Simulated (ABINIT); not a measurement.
**Run report: MnS, optical-spectrum calculation (part 1 of 2)**

System: MnS (4 atoms in the cell).
Method: Kohn-Sham DFT of a periodic cell, LDA, HGH LDA, spin-polarised (ABINIT 10.8.3).

The structure derives from a Materials Project entry.

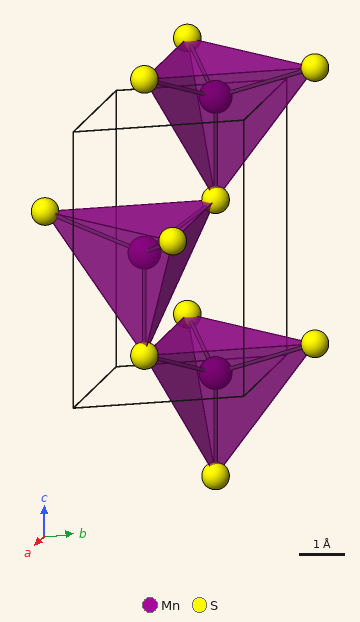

**Figure 1.** The structure as given in the input (polyhedral view of the cell of the calculation, seen slightly off an axis; polyhedra are completed across the faces of the cell). An atom can appear more than once, as a periodic image.

**Input**
```
# Datasets
ndtset 3

# Pseudopotentials
pp_dirpath "./"
pseudos "Mn.hgh, S.hgh"

# Structure
acell 3*1.0
rprim
     7.4711775977     0.0000000000     0.0000000000
    -3.7355887989     6.4702295958     0.0000000000
     0.0000000000     0.0000000000    11.9856424829
ntypat 2
znucl 25 16
natom 4
typat 1 1 2 2
xred
            2/3            1/3   0.4988446700
            1/3            2/3   0.9988446700
            1/3            2/3   0.6261543000
            2/3            1/3   0.1261543000

# Plane-wave basis
ecut 62.0

# k points
ngkpt 8 8 4
nshiftk 1
shiftk 0.0 0.0 0.5
istwfk *1

# Exchange and correlation
ixc 7

# Bands and occupations
occopt 3
tsmear 0.05 eV

# Spin
nsppol 2
spinat
     0.0000000000     0.0000000000     4.0000000000
     0.0000000000     0.0000000000     4.0000000000
     0.0000000000     0.0000000000     0.0000000000
     0.0000000000     0.0000000000     0.0000000000

# SCF cycle
nstep 80

# Output
iomode 3
prteig 0
prtebands 0

# Dataset 1: ground state
nband1 19
tolvrs1 1.0e-12
prtden1 1
prtwf1 0
kptopt1 1

# Dataset 2: empty bands at fixed density
iscf2 -3
getden2 1
nband2 23
nbdbuf2 4
tolwfr2 1.0e-12
nstep2 120
prtden2 0
kptopt2 1

# Dataset 3: wave functions and velocity matrix elements in the full zone
optdriver3 8
wfk_task3 "wfk_optics_fullbz"
getwfk3 2
nband3 19
kptopt3 1
prtevk3 1
inclvkb3 2
```

**File optic.abi**
```
&FILES
 ddkfile_1 = 'runo_DS3_1_EVK.nc',
 ddkfile_2 = 'runo_DS3_2_EVK.nc',
 ddkfile_3 = 'runo_DS3_3_EVK.nc',
 wfkfile = 'runo_DS3_WFK.nc'
/
&PARAMETERS
 broadening = 0.003675,
 domega = 0.002,
 maxomega = 0.8,
 scissor = 0.000000,
 tolerance = 0.002
/
&COMPUTATIONS
 num_lin_comp = 2,
 lin_comp = 11,33,
 num_nonlin_comp = 0
/
```

Run on 1 thread of AMD EPYC (Zen 5), 32 GiB of memory available, shared host.

Run as:
```bash
abinit run.abi > log 2>&1
optic optic.abi > optic.log 2>&1
```

**Log**
```
.Version 10.8.3 of ABINIT
 DATASET    1 : space group P6_3 m c (#186); Bravais hP (primitive hexag.)
================================================================================
 Values of the parameters that define the memory need for DATASET  1.
     intxc =       0    ionmov =       0      iscf =       7    lmnmax =       6
     lnmax =       6     mgfft =      90  mpssoang =       3    mqgrid =    4249
     natom =       4  nloc_mem =       1    nspden =       2   nspinor =       1
    nsppol =       2      nsym =      12    n1xccc =       0    ntypat =       2
    occopt =       3   xclevel =       1
       mpw =       13542          nfft =      262440          nkpt =          20
================================================================================
================================================================================

 DATASET    2 : space group P6_3 m c (#186); Bravais hP (primitive hexag.)
================================================================================
 Values of the parameters that define the memory need for DATASET  2.
     intxc =       0    ionmov =       0      iscf =      -3    lmnmax =       6
     lnmax =       6     mgfft =      90  mpssoang =       3    mqgrid =    4249
     natom =       4  nloc_mem =       1    nspden =       2   nspinor =       1
    nsppol =       2      nsym =      12    n1xccc =       0    ntypat =       2
    occopt =       3   xclevel =       1
       mpw =       13542          nfft =      262440          nkpt =          20
================================================================================
================================================================================

 DATASET    3 : space group P6_3 m c (#186); Bravais hP (primitive hexag.)
================================================================================
 Values of the parameters that define the memory need for DATASET  3.
     intxc =       0    ionmov =       0      iscf =       7    lmnmax =       6
     lnmax =       6     mgfft =      90  mpssoang =       3    mqgrid =    4249
     natom =       4  nloc_mem =       1    nspden =       2   nspinor =       1
    nsppol =       2      nsym =      12    n1xccc =       0    ntypat =       2
    occopt =       3   xclevel =       1
       mpw =       13542          nfft =      262440          nkpt =          20
================================================================================
================================================================================

--------------------------------------------------------------------------------
------------- Echo of variables that govern the present computation ------------
--------------------------------------------------------------------------------
 -outvars: echo values of preprocessed input variables --------
            acell      1.0000000000E+00  1.0000000000E+00  1.0000000000E+00 Bohr
              amu      5.49380500E+01  3.20660000E+01
             ecut      6.20000000E+01 Hartree
           getden1          0
           getden2          1
           getden3          0
           getwfk1          0
           getwfk2          0
           getwfk3          2
             iscf1          7
             iscf2         -3
             iscf3          7
              ixc           7
           jdtset        1    2    3
         kptrlatt        8    0    0      0    8    0      0    0    4
          kptrlen      4.79425699E+01
            natom           4
            nband1         19
            nband2         23
            nband3         19
           nbdbuf1          0
           nbdbuf2          4
           nbdbuf3          0
           ndtset           3
            ngfft          54      54      90
             nkpt          20
           nspden           2
           nsppol           2
            nstep1         80
            nstep2        120
            nstep3         80
             nsym          12
           ntypat           2
           occopt           3
        optdriver1          0
        optdriver2          0
        optdriver3          8
           prtden1          1
           prtden2          0
           prtden3          1
        prtebands           0
           prteig           0
           prtevk1          0
           prtevk2          0
           prtevk3          1
            prtwf1          0
            prtwf2          1
            prtwf3          1
            rprim      7.4711775977E+00  0.0000000000E+00  0.0000000000E+00
                      -3.7355887989E+00  6.4702295958E+00  0.0000000000E+00
                       0.0000000000E+00  0.0000000000E+00  1.1985642483E+01
           shiftk      0.00000000E+00  0.00000000E+00  5.00000000E-01
          spgroup         186
           spinat      0.0000000000E+00  0.0000000000E+00  4.0000000000E+00
                       0.0000000000E+00  0.0000000000E+00  4.0000000000E+00
                       0.0000000000E+00  0.0000000000E+00  0.0000000000E+00
                       0.0000000000E+00  0.0000000000E+00  0.0000000000E+00
           tolvrs1     1.00000000E-12
           tolvrs2     0.00000000E+00
           tolvrs3     0.00000000E+00
           tolwfr1     0.00000000E+00
           tolwfr2     1.00000000E-12
           tolwfr3     0.00000000E+00
           tsmear      1.83746611E-03 Hartree
            typat      1  1  2  2
         wfk_task1          0
         wfk_task2          0
         wfk_task3          7
           xangst      1.9767884603E+00  1.1412993497E+00  3.1639367140E+00
                      -1.7638938831E-11  2.2825986994E+00  6.3352011418E+00
                      -1.7638938831E-11  2.2825986994E+00  3.9714017159E+00
                       1.9767884603E+00  1.1412993497E+00  8.0013728802E-01
            xcart      3.7355887988E+00  2.1567431986E+00  5.9789738691E+00
                      -3.3332763543E-11  4.3134863972E+00  1.1971795111E+01
                      -3.3332763543E-11  4.3134863972E+00  7.5048615789E+00
                       3.7355887988E+00  2.1567431986E+00  1.5120403375E+00
             xred      6.6666666667E-01  3.3333333333E-01  4.9884467000E-01
                       3.3333333333E-01  6.6666666667E-01  9.9884467000E-01
                       3.3333333333E-01  6.6666666667E-01  6.2615430000E-01
                       6.6666666667E-01  3.3333333333E-01  1.2615430000E-01
            znucl       25.00000   16.00000

================================================================================

 chkinp: Checking input parameters for consistency, jdtset=   1.

 chkinp: Checking input parameters for consistency, jdtset=   2.

 chkinp: Checking input parameters for consistency, jdtset=   3.

================================================================================
== DATASET  1 ==================================================================

--- !DatasetInfo
iteration_state: {dtset: 1, }
dimensions: {natom: 4, nkpt: 20, mband: 19, nsppol: 2, nspinor: 1, nspden: 2, mpw: 13542, }
cutoff_energies: {ecut:  62.0, pawecutdg:  -1.0, }
electrons: {nelect:   2.60000000E+01, charge:   0.00000000E+00, occopt:   3.00000000E+00, tsmear:   1.83746611E-03, }
meta: {optdriver: 0, ionmov: 0, optcell: 0, iscf: 7, paral_kgb: 0, }
...

 Exchange-correlation functional for the present dataset will be:
  LDA: Perdew-Wang 92 LSD fit to Ceperley-Alder data - ixc=7
  J.P.Perdew and Y.Wang, PRB 45, 13244 (1992)

 Real(R)+Recip(G) space primitive vectors, cartesian coordinates (Bohr,Bohr^-1):
 R(1)=  7.4711776  0.0000000  0.0000000  G(1)=  0.1338477  0.0772770  0.0000000
 R(2)= -3.7355888  6.4702296  0.0000000  G(2)=  0.0000000  0.1545540  0.0000000
 R(3)=  0.0000000  0.0000000 11.9856425  G(3)=  0.0000000  0.0000000  0.0834332
 Unit cell volume ucvol=  5.7938877E+02 bohr^3
 Angles (23,13,12)=  9.00000000E+01  9.00000000E+01  1.20000000E+02 degrees

 getcut: wavevector=  0.0000  0.0000  0.0000  ngfft=  54  54  90
         ecut(hartree)=     62.000   => boxcut(ratio)=   2.03959

--- Pseudopotential description ------------------------------------------------
- pspini: atom type   1  psp file is ./Mn.hgh
  25.00000   7.00000     10605                znucl, zion, pspdat
    3    1    2    0      2001   0.00000      pspcod,pspxc,lmax,lloc,mmax,r2well

 pspatm : COMMENT -
  the projectors are not normalized,
  so that the KB energies are not consistent with
  definition in PRB44, 8503 (1991).
  However, this does not influence the results obtained hereafter.

- pspini: atom type   2  psp file is ./S.hgh
  16.00000   6.00000     10605                znucl, zion, pspdat
    3    1    1    0      2001   0.00000      pspcod,pspxc,lmax,lloc,mmax,r2well

 pspatm : COMMENT -
  the projectors are not normalized,
  so that the KB energies are not consistent with
  definition in PRB44, 8503 (1991).
  However, this does not influence the results obtained hereafter.

   8.84890069E+02                                ecore*ucvol(ha*bohr**3)
--------------------------------------------------------------------------------

================================================================================

--- !BeginCycle
iteration_state: {dtset: 1, }
solver: {iscf: 7, nstep: 80, nline: 4, wfoptalg: 0, }
tolerances: {tolvrs: 1.00E-12, }
...

     iter   Etot(hartree)      deltaE(h)  residm     vres2   difmagsph maxmagsph
 ETOT  1  -41.227409900834    -4.123E+01 4.400E-01 1.287E+05 5.368E-01 5.368E-01
 ETOT  2  -36.938560955571     4.289E+00 8.139E-02 2.571E+05 4.947E-01 4.211E-02
 ETOT  3  -47.599599251930    -1.066E+01 1.673E-01 2.373E+04 5.697E-01 6.117E-01
 ETOT  4  -49.219497298495    -1.620E+00 2.061E-01 6.565E+03 6.568E-01 1.269E+00
 ETOT  5  -49.772339636777    -5.528E-01 1.093E-01 9.536E+02 1.192E+00 2.461E+00
 ETOT  6  -49.902652904734    -1.303E-01 6.444E-02 1.502E+03 8.749E-01 3.336E+00
 ETOT  7  -49.687581413273     2.151E-01 9.549E-03 1.609E+02 2.613E+00 7.222E-01
 ETOT  8  -49.656817000189     3.076E-02 9.884E-03 3.171E+02 1.283E+00 5.604E-01
 ETOT  9  -49.722192566373    -6.538E-02 8.494E-04 9.168E+01 8.588E-01 1.419E+00
 ETOT 10  -49.718739507722     3.453E-03 1.187E-03 7.020E+01 6.022E-02 1.359E+00
 ETOT 11  -49.683200969170     3.554E-02 5.130E-04 1.653E+01 1.033E+00 3.256E-01
 ETOT 12  -49.680810710656     2.390E-03 1.686E-04 1.937E+01 2.822E-01 4.347E-02
 ETOT 13  -49.682097557023    -1.287E-03 1.429E-04 2.209E+01 2.238E-01 1.804E-01
 ETOT 14  -49.684219986329    -2.122E-03 9.466E-05 2.719E+00 1.479E-01 3.249E-02
 ETOT 15  -49.684495488067    -2.755E-04 5.739E-05 1.266E+00 7.169E-03 2.532E-02
 ETOT 16  -49.684268430227     2.271E-04 6.576E-05 1.757E+00 3.639E-02 1.106E-02
 ETOT 17  -49.684688017457    -4.196E-04 2.403E-05 1.611E+00 8.827E-03 1.989E-02
 ETOT 18  -49.684802303540    -1.143E-04 3.926E-05 1.256E+00 1.002E-02 9.869E-03
 ETOT 19  -49.683171248842     1.631E-03 2.153E-05 4.233E+00 1.038E-02 1.733E-02
 ETOT 20  -49.685602832022    -2.432E-03 2.647E-05 8.897E-01 1.401E-01 1.227E-01
 ETOT 21  -49.686109331277    -5.065E-04 6.745E-06 9.471E-01 1.998E-02 1.427E-01
 ETOT 22  -49.687370393668    -1.261E-03 1.774E-05 7.057E-01 4.295E-02 1.857E-01
 ETOT 23  -49.688466875333    -1.096E-03 3.734E-05 3.442E-01 3.651E-02 2.222E-01
 ETOT 24  -49.688650180402    -1.833E-04 4.840E-06 4.631E-01 1.036E-02 2.325E-01
 ETOT 25  -49.688331004790     3.192E-04 3.157E-06 5.416E-01 6.224E-03 2.263E-01
 ETOT 26  -49.688389549096    -5.854E-05 1.368E-06 5.396E-01 5.494E-03 2.208E-01
 ETOT 27  -49.688874571384    -4.850E-04 6.483E-05 5.857E-01 6.888E-02 1.519E-01
 ETOT 28  -49.688866906164     7.665E-06 1.195E-05 7.187E-01 2.840E-02 1.235E-01
 ETOT 29  -49.688428829313     4.381E-04 2.180E-05 5.240E-01 1.240E-02 1.111E-01
 ETOT 30  -49.688555006525    -1.262E-04 1.284E-04 3.043E+00 1.503E-02 1.262E-01
 ETOT 31  -49.688819238536    -2.642E-04 1.023E-05 6.630E-01 2.534E-02 1.008E-01
 ETOT 32  -49.688699830749     1.194E-04 6.073E-06 7.293E-01 8.583E-03 9.225E-02
 ETOT 33  -49.688751210866    -5.138E-05 1.234E-06 3.669E-01 7.764E-03 8.448E-02
 ETOT 34  -49.688653842089     9.737E-05 5.830E-07 9.016E-01 3.535E-03 8.095E-02
 ETOT 35  -49.688701008273    -4.717E-05 3.964E-06 8.192E-02 4.467E-02 3.628E-02
 ETOT 36  -49.688761088532    -6.008E-05 2.945E-06 8.034E-03 7.929E-03 4.421E-02
 ETOT 37  -49.688780561225    -1.947E-05 1.038E-06 4.079E-03 3.676E-03 4.788E-02
 ETOT 38  -49.688804203886    -2.364E-05 3.068E-06 2.019E-03 1.637E-02 6.425E-02
 ETOT 39  -49.688806396833    -2.193E-06 6.084E-07 7.033E-04 3.929E-03 6.818E-02
 ETOT 40  -49.688806550201    -1.534E-07 3.724E-07 1.638E-04 2.527E-03 6.565E-02
 ETOT 41  -49.688806798412    -2.482E-07 8.301E-07 6.730E-05 3.662E-04 6.586E-02
 ETOT 42  -49.688806832400    -3.399E-08 3.696E-07 1.047E-05 7.358E-04 6.512E-02
 ETOT 43  -49.688806829948     2.453E-09 7.907E-07 4.617E-06 2.066E-04 6.533E-02
 ETOT 44  -49.688806830276    -3.281E-10 3.623E-07 3.370E-07 1.087E-04 6.544E-02
 ETOT 45  -49.688806830544    -2.685E-10 8.293E-07 9.419E-08 7.642E-05 6.551E-02
 ETOT 46  -49.688806830571    -2.670E-11 3.661E-07 8.558E-09 2.083E-06 6.551E-02
 ETOT 47  -49.688806830575    -4.050E-12 8.431E-07 1.072E-09 6.267E-06 6.552E-02
 ETOT 48  -49.688806830577    -2.132E-12 3.698E-07 8.947E-10 9.184E-07 6.552E-02
 ETOT 49  -49.688806830578    -4.832E-13 8.577E-07 6.251E-11 1.138E-06 6.552E-02
 ETOT 50  -49.688806830577     3.340E-13 3.746E-07 3.167E-11 9.469E-07 6.552E-02
 ETOT 51  -49.688806830577     2.984E-13 8.713E-07 1.235E-11 5.197E-07 6.552E-02
 ETOT 52  -49.688806830577    -2.061E-13 3.796E-07 1.057E-11 2.496E-07 6.552E-02
 ETOT 53  -49.688806830576     8.100E-13 8.846E-07 1.510E-12 2.879E-07 6.552E-02
 ETOT 54  -49.688806830577    -7.816E-13 3.845E-07 1.782E-12 3.349E-08 6.552E-02
 ETOT 55  -49.688806830578    -7.532E-13 8.973E-07 3.385E-13 5.668E-08 6.552E-02

 At SCF step   55       vres2   =  3.38E-13 < tolvrs=  1.00E-12 =>converged.

 Cartesian components of stress tensor (hartree/bohr^3)
  sigma(1 1)=  6.99744377E-04  sigma(3 2)=  0.00000000E+00
  sigma(2 2)=  6.99744377E-04  sigma(3 1)=  0.00000000E+00
  sigma(3 3)=  6.93571724E-04  sigma(2 1)=  2.57782307E-14
```

The ABINIT run behind this (4 atoms in its input) took 17 min of wall time on one thread of AMD EPYC 9R45 (Zen 5). The machine was shared with other jobs, which can slow a run.
